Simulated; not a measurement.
# MoSe₂: from ε₂ to the dielectric constant ε∞

MoSe₂ in the hexagonal space group P6₃/mmc, a = 3.288 Å and c = 12.900 Å. The response was computed with LDA, from independent transitions between the bands, on a mesh of 9 × 9 × 2 k-points, with Gaussian lines of 0.17 eV full width. The field points along the optic axis.

By the Kramers–Kronig relation, ε₂ at all energies fixes ε₁ at zero, which with the ions held still is ε∞.

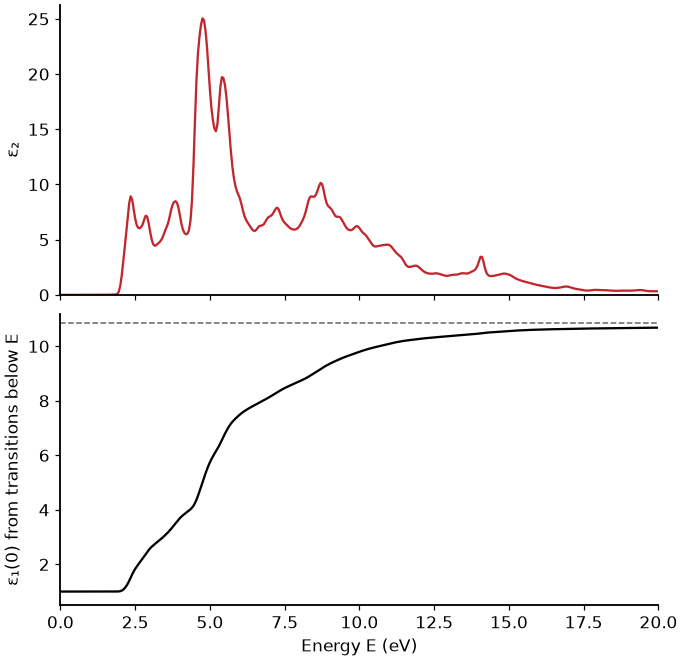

The lower curve adds up the transitions by ε₁(0) = 1 + (2/π) ∫ ε₂(E)/E dE, from zero to the energy on the axis. The dashed line marks where the run's own curve of ε₁ starts, 10.84. Half of what exceeds 1 is reached at 5.1 eV; transitions above 8 eV add 2.12. The integral ends at 10.68, so a small part comes from transitions beyond the plot. Weighted with E instead of 1/E, the same integral counts electrons: up to 20 eV it comes to 17.9 electrons for each MoSe₂.

Local fields, left out here, as a rule lower ε∞. LDA as a rule gives too small a gap, and with it too large a dielectric constant.

The run (SCF and optical response, LDA, MoSe2, 6 atoms, k-mesh 8×8×2, cutoff 420 eV, dense mesh 9×9×2) took 2.3 min on 4 threads of Arm Neoverse V2, shared host.
